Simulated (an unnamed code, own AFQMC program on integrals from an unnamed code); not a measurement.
**CN (doublet): AFQMC on the coupled-cluster ladder at distance N1–C2 = 3.955 Å, 6-31G**

How near does AFQMC come to the top of the ladder for CN (doublet)?

Method: 6-31G, frozen cores; program: unnamed code, Gaussian basis, and an in-house AFQMC program on its integrals; all values are calculated.

To be run: Full CI; PBE (unrestricted); r2SCAN (unrestricted); PBE0 (unrestricted); B3LYP (unrestricted); wB97M-V (unrestricted); B2PLYP (unrestricted); CCSD(T) on UHF; Full CI; Full CI (quartet); CCSDT(Q) on UHF; CCSDTQ on UHF; Phaseless AFQMC, CISD trial on UHF; Phaseless AFQMC, single-determinant trial on UHF; CCSD(T) on ROHF; Full CI in the symmetry of the determinant; Full CI; Phaseless AFQMC, single-determinant trial on ROHF.

10 further runs of the same task are left out: 2 for a known fault of the program, 8 that didn't finish.

## 1. The system

The geometry derives from a PBE0/def2-TZVP stationary point (not a proven minimum). One bond is set to the value named and the two fragments are kept rigid.

2 atoms, charge 0, spin multiplicity 2.

Atoms are counted from 1 here; the program's logs count them from 0.

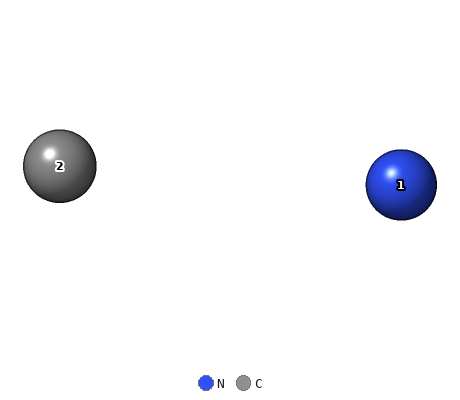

The geometry (nitrogen blue, carbon grey); atoms are numbered from 1 in the order of the file.

## 2. Full CI

in.yaml reads:

```yaml
crystal:
  periodic: [false, false, false]
  atoms:
    - {symbol: N, position_ang: [0.000000, 0.000000, 0.000000]}
    - {symbol: C, position_ang: [0.000000, 0.000000, 3.955000]}
basis:
  gaussian: {orbitals: 6-31G}
magnetization: {spin_polarized: false, initial_magnetization: 1}
correlation: {method: fci, electrons: outside_noble_gas}
```

Started as:

```console
$ dft run in.yaml --threads 1 --pin off --events-out ev --progress --plain --max-ram 16896MiB --backend cuda --devices 0, --max-vram 18GiB
```

The log of the run (excerpt; [...] marks lines left out):

```text
Functional definition: HF
  name "HF"
  cite "Fock, Z. Phys. 61, 126 (1930) doi:10.1007/BF01340294"
  parent pbe
[...]
387 factors; integrals over basis functions are off by at most 2.0e-8 eV
[...]
mean field -2498.87147679 eV, -91.8318329761 hartree, gradient 3.5e-6 eV, S^2 0.750000; 23 other end points of the search recorded, 0 dependent functions left out
[...]
determinant -2498.87147679 eV, -91.8318329761 hartree, with singles and doubles -2502.22834077 eV, -91.9551954521 hartree
determinant -2498.85345844 eV, -91.8311708140 hartree, with singles and doubles -2502.27278982 eV, -91.9568289246 hartree
determinant -2498.84815919 eV, -91.8309760703 hartree, with singles and doubles -2502.27095110 eV, -91.9567613528 hartree
determinant -2498.81418364 eV, -91.8297274918 hartree, with singles and doubles -2502.26985426 eV, -91.9567210446 hartree
determinant -2498.87147679 eV, -91.8318329761 hartree, with no singles and doubles
determinant -2498.85345844 eV, -91.8311708140 hartree, with no singles and doubles
determinant -2498.84815919 eV, -91.8309760703 hartree, with singles and doubles -2502.35122044 eV, -91.9597111966 hartree
determinant -2498.81418364 eV, -91.8297274918 hartree, with no singles and doubles
unrestricted determinant -2502.33159616 eV, -91.9589900178 hartree, S^2 2.7490
2 core orbitals not correlated: weight in the atoms' cores, before any rotation towards them, 1.000 or more for the frozen orbitals, at most 0.000 for the correlated occupied ones
reference -2498.87147679 eV, -91.8318329761 hartree; 5, 4 occupied and 11, 12 virtual orbitals, 387 factors
state -2507.10991660 eV, -92.1345900551 hartree
2 core orbitals not correlated: weight in the atoms' cores, before any rotation towards them, 1.000 or more for the frozen orbitals, at most 0.000 for the correlated occupied ones
state -2507.10991430 eV, -92.1345899702 hartree
Total energy: -2507.10991660 eV, -92.1345900551 hartree
```

Wall time 46 s (1 × NVIDIA H100 80GB HBM3 with 1 thread of AMD EPYC 7R13 (Zen 3), shared host); peak host memory 1.5 GiB.

From the report: 1,987,440 determinants, symmetry B2.

## 3. PBE (unrestricted)

in.yaml reads:

```yaml
crystal:
  periodic: [false, false, false]
  atoms:
    - {symbol: N, position_ang: [0.000000, 0.000000, 0.000000]}
    - {symbol: C, position_ang: [0.000000, 0.000000, 3.955000]}
basis:
  gaussian: {orbitals: 6-31G}
magnetization: {spin_polarized: true, initial_magnetization: 1}
hamiltonian: {xc: {name: PBE}}
output: {orbitals: {seedname: orbitals}}
```

Started as:

```console
$ dft run in.yaml --threads 1 --pin off --events-out ev --progress --plain --max-ram 5632MiB --backend cpu
```

The log of the run:

```text
Functional definition: PBE
  name "PBE"
  cite "Perdew, Burke & Ernzerhof, Phys. Rev. Lett. 77, 3865 (1996) doi:10.1103/PhysRevLett.77.3865"
  parent pbe
  parameter kappa = 0.804
  parameter beta = 0.06672455060314922
  exchange = pbe_x(kappa = kappa, mu = beta*pi^2/3)
  correlation = pbe_c(beta = beta)
259 factors; integrals over basis functions are off by at most 2.9e-4 eV
mean field evaluation 1: about -2462.1555 eV, gradient 5.4e1 eV
mean field evaluation 2: about -2100.4644 eV, gradient 1.2e2 eV
mean field evaluation 4: about -2385.9528 eV, gradient 7.5e1 eV
mean field evaluation 8: about -2509.5096 eV, gradient 4.7e0 eV
mean field evaluation 16: about -2511.3912 eV, gradient 1.4e-5 eV
mean field evaluation 32: about -2511.3912 eV, gradient 2.6e-4 eV
mean field evaluation 64: about -2511.3897 eV, gradient 7.5e-2 eV
mean field -2511.39117260 eV, -92.2919233111 hartree, gradient 1.3e-6 eV, S^2 2.740542; 6 other end points of the search recorded, 0 dependent functions left out
reference -2511.39119214 eV, -92.2919240291 hartree; 7, 6 occupied and 11, 12 virtual orbitals, 259 factors
Total energy: -2511.39119214 eV, -92.2919240291 hartree
```

Wall time 0.79 s (1 thread of AMD EPYC 7R13 (Zen 3), shared host); peak memory 1.5 GiB.

From the report: ⟨S²⟩ of the determinant 2.741 (pure doublet: 0.75). The determinant is far from a pure spin state, so its energy mixes those of several spin states (harmless only where they are near-degenerate, as at dissociation).

## 4. r2SCAN (unrestricted)

in.yaml, as its differences from that of step 3:

```diff
@@ -8,3 +8,2 @@
 magnetization: {spin_polarized: true, initial_magnetization: 1}
-hamiltonian: {xc: {name: PBE}}
-output: {orbitals: {seedname: orbitals}}
+hamiltonian: {xc: {name: r2SCAN}}
```

Same command.

The log of the run (excerpt; [...] marks lines left out):

```text
Functional definition: r2SCAN
  name "r2SCAN"
  cite "Furness, Kaplan, Ning, Perdew & Sun, J. Phys. Chem. Lett. 11, 8208 (2020) doi:10.1021/acs.jpclett.0c02405"
  cite "Furness, Kaplan, Ning, Perdew & Sun, J. Phys. Chem. Lett. 11, 9248 (2020) doi:10.1021/acs.jpclett.0c03077"
  parent r2scan
[...]
259 factors; integrals over basis functions are off by at most 2.9e-4 eV
[...]
mean field -2513.74128911 eV, -92.3782884997 hartree, gradient 7.8e-6 eV, S^2 2.749731; 5 other end points of the search recorded, 0 dependent functions left out
reference -2513.74129398 eV, -92.3782886786 hartree; 7, 6 occupied and 11, 12 virtual orbitals, 259 factors
Total energy: -2513.74129398 eV, -92.3782886786 hartree
```

Wall time 1.8 s (1 thread of AMD EPYC 7R13 (Zen 3), shared host); peak memory 1.5 GiB.

From the report: ⟨S²⟩ of the determinant 2.750 (pure doublet: 0.75). The determinant is far from a pure spin state, so its energy mixes those of several spin states (harmless only where they are near-degenerate, as at dissociation).

## 5. PBE0 (unrestricted)

in.yaml, as its differences from that of step 4:

```diff
@@ -8,2 +8,3 @@
 magnetization: {spin_polarized: true, initial_magnetization: 1}
-hamiltonian: {xc: {name: r2SCAN}}
+hamiltonian: {xc: {name: PBE0}}
+output: {orbitals: {seedname: orbitals}}
```

The command is unchanged.

The log of the run:

```text
Functional definition: PBE0
  name "PBE0"
  cite "Adamo & Barone, J. Chem. Phys. 110, 6158 (1999) doi:10.1063/1.478522"
  cite "Perdew, Burke & Ernzerhof, Phys. Rev. Lett. 77, 3865 (1996) doi:10.1103/PhysRevLett.77.3865"
  parent pbe
  parameter a = 0.25
  parameter kappa = 0.804
  parameter beta = 0.06672455060314922
  exchange = (1 - a)*pbe_x(kappa = kappa, mu = beta*pi^2/3) + a*exact_x
  correlation = pbe_c(beta = beta)
259 factors; integrals over basis functions are off by at most 2.9e-4 eV
mean field evaluation 1: about -2465.0991 eV, gradient 4.9e1 eV
mean field evaluation 2: about -2108.7805 eV, gradient 1.2e2 eV
mean field evaluation 4: about -2384.7773 eV, gradient 7.9e1 eV
mean field evaluation 8: about -2508.6263 eV, gradient 1.2e1 eV
mean field evaluation 16: about -2512.0474 eV, gradient 9.6e-6 eV
mean field -2512.04741661 eV, -92.3160398334 hartree, gradient 9.6e-6 eV, S^2 2.748952; 1 other end points of the search recorded, 0 dependent functions left out
reference -2512.04743126 eV, -92.3160403719 hartree; 7, 6 occupied and 11, 12 virtual orbitals, 259 factors
Total energy: -2512.04743126 eV, -92.3160403719 hartree
```

It took 0.42 s on 1 thread of AMD EPYC 7R13 (Zen 3), shared host; peak memory 1.5 GiB.

From the report: ⟨S²⟩ of the determinant 2.749 (pure doublet: 0.75). The determinant is far from a pure spin state, so its energy mixes those of several spin states (harmless only where they are near-degenerate, as at dissociation).

## 6. B3LYP (unrestricted)

in.yaml, as its differences from that of step 5:

```diff
@@ -8,3 +8,2 @@
 magnetization: {spin_polarized: true, initial_magnetization: 1}
-hamiltonian: {xc: {name: PBE0}}
-output: {orbitals: {seedname: orbitals}}
+hamiltonian: {xc: {name: B3LYP}}
```

The command is unchanged.

The log of the run (excerpt; [...] marks lines left out):

```text
Functional definition: B3LYP
  name "B3LYP"
  cite "Stephens, Devlin, Chabalowski & Frisch, J. Phys. Chem. 98, 11623 (1994) doi:10.1021/j100096a001"
  cite "Becke, Phys. Rev. A 38, 3098 (1988) doi:10.1103/PhysRevA.38.3098"
  cite "Lee, Yang & Parr, Phys. Rev. B 37, 785 (1988) doi:10.1103/PhysRevB.37.785"
  cite "Vosko, Wilk & Nusair, Can. J. Phys. 58, 1200 (1980) doi:10.1139/p80-159"
[...]
259 factors; integrals over basis functions are off by at most 2.9e-4 eV
[...]
mean field -2515.06623242 eV, -92.4269792683 hartree, gradient 1.1e-6 eV, S^2 2.748182; 1 other end points of the search recorded, 0 dependent functions left out
reference -2515.06639439 eV, -92.4269852207 hartree; 7, 6 occupied and 11, 12 virtual orbitals, 259 factors
Total energy: -2515.06639439 eV, -92.4269852207 hartree
```

Run time: 0.45 s. Hardware: 1 thread of AMD EPYC 7R13 (Zen 3), shared host; peak memory 1.5 GiB.

From the report: ⟨S²⟩ of the determinant 2.748 (pure doublet: 0.75). The determinant is far from a pure spin state, so its energy mixes those of several spin states (harmless only where they are near-degenerate, as at dissociation).

## 7. wB97M-V (unrestricted)

in.yaml, as its differences from that of step 6:

```diff
@@ -8,2 +8,3 @@
 magnetization: {spin_polarized: true, initial_magnetization: 1}
-hamiltonian: {xc: {name: B3LYP}}
+hamiltonian: {xc: {name: wB97M-V}}
+output: {orbitals: {seedname: orbitals}}
```

Same command.

The log of the run (excerpt; [...] marks lines left out):

```text
Functional definition: wB97M-V
  name "wB97M-V"
  cite "Mardirossian & Head-Gordon, J. Chem. Phys. 144, 214110 (2016) doi:10.1063/1.4952647"
  cite "Becke, J. Chem. Phys. 107, 8554 (1997) doi:10.1063/1.475007"
  cite "Vydrov & Van Voorhis, J. Chem. Phys. 133, 244103 (2010) doi:10.1063/1.3521275"
  # Of w^i u^j: cxij and so on, Table III.
[...]
  gx(w, u) = 1 - cx + cx01*u + cx10*w
  gss(w, u) = css00 + css04*u^4 + css10*w + css20*w^2 + css43*w^4*u^3
  gos(w, u) = cos00 + cos10*w + (cos20 + cos21*u)*w^2 + (cos60 + cos61*u)*w^6
[...]
      + integral(e_c_pw_mod_opposite_spin*gos(b97_w_opposite, b97_u_opposite)) + vv10(b, c)
259 factors; integrals over basis functions are off by at most 2.9e-4 eV
78 factors; integrals over basis functions are off by at most 3.6e-6 eV
[...]
mean field -2514.39371195 eV, -92.4022645970 hartree, gradient 6.2e-6 eV, S^2 2.750231; 2 other end points of the search recorded, 0 dependent functions left out
reference -2514.39373073 eV, -92.4022652870 hartree; 7, 6 occupied and 11, 12 virtual orbitals, 259 factors
Total energy: -2514.39373073 eV, -92.4022652870 hartree
```

Wall time 5.5 s (1 thread of AMD EPYC 7R13 (Zen 3), shared host); peak memory 1.5 GiB.

From the report: ⟨S²⟩ of the determinant 2.750 (pure doublet: 0.75). The determinant is far from a pure spin state, so its energy mixes those of several spin states (harmless only where they are near-degenerate, as at dissociation).

## 8. B2PLYP (unrestricted)

in.yaml, as its differences from that of step 7:

```diff
@@ -8,3 +8,3 @@
 magnetization: {spin_polarized: true, initial_magnetization: 1}
-hamiltonian: {xc: {name: wB97M-V}}
-output: {orbitals: {seedname: orbitals}}
+hamiltonian: {xc: {name: B2PLYP}}
+correlation: {electrons: outside_noble_gas}
```

The command is unchanged.

The log of the run (excerpt; [...] marks lines left out):

```text
Functional definition: B2PLYP
  name "B2PLYP"
  cite "Grimme, J. Chem. Phys. 124, 034108 (2006) doi:10.1063/1.2148954"
  cite "Becke, Phys. Rev. A 38, 3098 (1988) doi:10.1103/PhysRevA.38.3098"
  cite "Lee, Yang & Parr, Phys. Rev. B 37, 785 (1988) doi:10.1103/PhysRevB.37.785"
[...]
259 factors; integrals over basis functions are off by at most 2.9e-4 eV
[...]
mean field -2511.89605772 eV, -92.3104774969 hartree, gradient 6.1e-10 eV, S^2 2.752344; 3 other end points of the search recorded, 0 dependent functions left out
2 core orbitals not correlated: weight in the atoms' cores, before any rotation towards them, 1.000 or more for the frozen orbitals, at most 0.000 for the correlated occupied ones
reference -2511.89616152 eV, -92.3104813113 hartree; 5, 4 occupied and 11, 12 virtual orbitals, 259 factors
second order -1.69309884 eV of doubles, -0.00000000 eV of singles
Total energy: -2512.35329820 eV, -92.3272807747 hartree
```

It took 1.7 s on 1 thread of AMD EPYC 7R13 (Zen 3), shared host; peak memory 1.5 GiB.

From the report: ⟨S²⟩ of the determinant 2.752 (pure doublet: 0.75). The determinant is far from a pure spin state, so its energy mixes those of several spin states (harmless only where they are near-degenerate, as at dissociation).

## 9. CCSD(T) on UHF

in.yaml, as its differences from that of step 8:

```diff
@@ -8,3 +8,2 @@
 magnetization: {spin_polarized: true, initial_magnetization: 1}
-hamiltonian: {xc: {name: B2PLYP}}
-correlation: {electrons: outside_noble_gas}
+correlation: {method: ccsd_t, electrons: outside_noble_gas, hamiltonian_folder: ham}
```

Started as:

```console
$ dft run in.yaml --threads 1 --pin off --events-out ev --progress --plain --max-ram 16896MiB --backend cuda --devices 0, --max-vram 18GiB
```

The log of the run (excerpt; [...] marks lines left out):

```text
Functional definition: HF
  name "HF"
  cite "Fock, Z. Phys. 61, 126 (1930) doi:10.1007/BF01340294"
  parent pbe
[...]
259 factors; integrals over basis functions are off by at most 2.9e-4 eV
[...]
mean field -2505.16099187 eV, -92.0629683919 hartree, gradient 4.6e-6 eV, S^2 2.755800; 25 other end points of the search recorded, 0 dependent functions left out
determinant -2505.16099187 eV, -92.0629683919 hartree, with singles and doubles -2507.09217702 eV, -92.1339381374 hartree
determinant -2505.15969290 eV, -92.0629206559 hartree, with singles and doubles -2507.08993316 eV, -92.1338556770 hartree
determinant -2503.16804930 eV, -91.9897291036 hartree, with singles and doubles -2506.02862741 eV, -92.0948534102 hartree
determinant -2503.16779543 eV, -91.9897197740 hartree, with singles and doubles -2506.28859639 eV, -92.1044070937 hartree
[...]
determinant -2502.32492391 eV, -91.9587448171 hartree, with singles and doubles -2506.62640047 eV, -92.1168211649 hartree
determinant -2502.32472779 eV, -91.9587376097 hartree, with singles and doubles -2506.62649161 eV, -92.1168245142 hartree
determinant -2502.32439847 eV, -91.9587255073 hartree, with singles and doubles -2506.62729974 eV, -92.1168542124 hartree
determinant -2498.88408695 eV, -91.8322963910 hartree, with no singles and doubles
2 core orbitals not correlated: weight in the atoms' cores, before any rotation towards them, 1.000 or more for the frozen orbitals, at most 0.000 for the correlated occupied ones
reference -2505.16099187 eV, -92.0629683919 hartree; 5, 4 occupied and 11, 12 virtual orbitals, 259 factors
second order -1.36708793 eV of doubles, -0.00000000 eV of singles
cycle   1  -1.93116871 eV  change   -2.5e-6 eV  update   5.7e-6
perturbative correction -0.01358391 eV, -0.0004991996 hartree
Total energy: -2507.10574449 eV, -92.1344367328 hartree
```

Run time: 13 s. Hardware: 1 × NVIDIA H100 80GB HBM3 with 1 thread of AMD EPYC 7R13 (Zen 3), shared host; peak host memory 1.5 GiB.

From the report: ⟨S²⟩ of the determinant 2.756 (pure doublet: 0.75); correlation -1.9448 eV; T1 0.004; largest double amplitude 0.13. The determinant is far from a pure spin state, so its energy mixes those of several spin states (harmless only where they are near-degenerate, as at dissociation).

This run also writes the integrals to the folder ham.

## 10. Full CI

in.yaml reads:

```yaml
hamiltonian:
  integrals:
    folder: ../ham
correlation: {method: fci}
```

Same command.

The log of the run:

```text
Functional definition: HF
  name "HF"
  cite "Fock, Z. Phys. 61, 126 (1930) doi:10.1007/BF01340294"
  parent pbe
  exchange = exact_x
  correlation = 0
reference -2505.16099187 eV, -92.0629683919 hartree; 5, 4 occupied and 11, 12 virtual orbitals, 259 factors
state -2507.11164426 eV, -92.1346535451 hartree
Total energy: -2507.11164426 eV, -92.1346535451 hartree
```

Run time: 5.5 s. Hardware: 1 × NVIDIA H100 80GB HBM3 with 1 thread of AMD EPYC 7R13 (Zen 3), shared host; peak host memory 1.5 GiB.

From the report: 1,987,440 determinants.

## 11. Full CI (quartet)

in.yaml reads:

```yaml
crystal:
  periodic: [false, false, false]
  atoms:
    - {symbol: N, position_ang: [0.000000, 0.000000, 0.000000]}
    - {symbol: C, position_ang: [0.000000, 0.000000, 3.955000]}
basis:
  gaussian: {orbitals: 6-31G}
magnetization: {spin_polarized: false, initial_magnetization: 3}
correlation: {method: fci, electrons: outside_noble_gas}
```

Launched as before.

The log of the run (excerpt; [...] marks lines left out):

```text
Functional definition: HF
  name "HF"
  cite "Fock, Z. Phys. 61, 126 (1930) doi:10.1007/BF01340294"
  parent pbe
[...]
387 factors; integrals over basis functions are off by at most 2.0e-8 eV
[...]
mean field -2502.64194367 eV, -91.9703950781 hartree, gradient 2.5e-6 eV, S^2 3.750000; 13 other end points of the search recorded, 0 dependent functions left out
determinant -2502.64194367 eV, -91.9703950781 hartree, with singles and doubles -2505.36988165 eV, -92.0706449498 hartree
determinant -2502.64023362 eV, -91.9703322351 hartree, with singles and doubles -2505.36635415 eV, -92.0705153168 hartree
determinant -2501.25227113 eV, -91.9193255542 hartree, with singles and doubles -2503.97718786 eV, -92.0194643972 hartree
determinant -2501.24947801 eV, -91.9192229090 hartree, with singles and doubles -2503.97470497 eV, -92.0193731527 hartree
determinant -2502.64194367 eV, -91.9703950781 hartree, with singles and doubles -2505.36964720 eV, -92.0706363341 hartree
determinant -2502.64023362 eV, -91.9703322351 hartree, with singles and doubles -2505.36807425 eV, -92.0705785294 hartree
unrestricted determinant -2504.32356699 eV, -92.0321935955 hartree, S^2 4.7536
2 core orbitals not correlated: weight in the atoms' cores, before any rotation towards them, 1.000 or more for the frozen orbitals, at most 0.000 for the correlated occupied ones
reference -2502.64194367 eV, -91.9703950781 hartree; 6, 3 occupied and 10, 13 virtual orbitals, 387 factors
state -2507.10746546 eV, -92.1344999770 hartree
Total energy: -2507.10746546 eV, -92.1344999770 hartree
```

It took 6.5 s on 1 × NVIDIA H100 80GB HBM3 with 1 thread of AMD EPYC 7R13 (Zen 3), shared host; peak host memory 1.5 GiB.

From the report: 1,121,120 determinants, symmetry B1.

## 12. CCSDT(Q) on UHF

in.yaml reads:

```yaml
crystal:
  periodic: [false, false, false]
  atoms:
    - {symbol: N, position_ang: [0.000000, 0.000000, 0.000000]}
    - {symbol: C, position_ang: [0.000000, 0.000000, 3.955000]}
basis:
  gaussian: {orbitals: 6-31G}
magnetization: {spin_polarized: true, initial_magnetization: 1}
correlation: {method: ccsdt_q, electrons: outside_noble_gas}
```

Same command.

The log of the run (excerpt; [...] marks lines left out):

```text
Functional definition: HF
  name "HF"
  cite "Fock, Z. Phys. 61, 126 (1930) doi:10.1007/BF01340294"
  parent pbe
[...]
387 factors; integrals over basis functions are off by at most 2.0e-8 eV
[...]
mean field -2505.16100368 eV, -92.0629688260 hartree, gradient 4.6e-6 eV, S^2 2.755800; 24 other end points of the search recorded, 0 dependent functions left out
determinant -2505.16100368 eV, -92.0629688260 hartree, with singles and doubles -2507.09218789 eV, -92.1339385367 hartree
determinant -2505.15970322 eV, -92.0629210352 hartree, with singles and doubles -2507.08994268 eV, -92.1338560270 hartree
determinant -2503.16806371 eV, -91.9897296331 hartree, with singles and doubles -2506.02307174 eV, -92.0946492430 hartree
determinant -2503.16780898 eV, -91.9897202721 hartree, with singles and doubles -2506.28595178 eV, -92.1043099062 hartree
[...]
determinant -2502.32495149 eV, -91.9587458305 hartree, with singles and doubles -2506.62645374 eV, -92.1168231226 hartree
determinant -2502.32475569 eV, -91.9587386349 hartree, with singles and doubles -2506.62646807 eV, -92.1168236491 hartree
determinant -2502.32442475 eV, -91.9587264730 hartree, with singles and doubles -2506.62729459 eV, -92.1168540231 hartree
determinant -2498.88410727 eV, -91.8322971377 hartree, with no singles and doubles
2 core orbitals not correlated: weight in the atoms' cores, before any rotation towards them, 1.000 or more for the frozen orbitals, at most 0.000 for the correlated occupied ones
reference -2505.16100368 eV, -92.0629688260 hartree; 5, 4 occupied and 11, 12 virtual orbitals, 387 factors
second order -1.36708851 eV of doubles, -0.00000000 eV of singles
cycle   1  -1.72303752 eV  change   -3.6e-1 eV  update   4.7e-2
[...]
cycle  58  -1.95003600 eV  change   -1.6e-9 eV  update   1.1e-6
perturbative correction -0.00028703 eV, -0.0000105483 hartree
Total energy: -2507.11132671 eV, -92.1346418755 hartree
```

Run time: 18 s. Hardware: 1 × NVIDIA H100 80GB HBM3 with 1 thread of AMD EPYC 7R13 (Zen 3), shared host; peak host memory 1.5 GiB.

From the report: ⟨S²⟩ of the determinant 2.756 (pure doublet: 0.75); correlation -1.9503 eV; T1 0.004; largest double amplitude 0.13. The determinant is far from a pure spin state, so its energy mixes those of several spin states (harmless only where they are near-degenerate, as at dissociation).

[end of part 1 of 2]
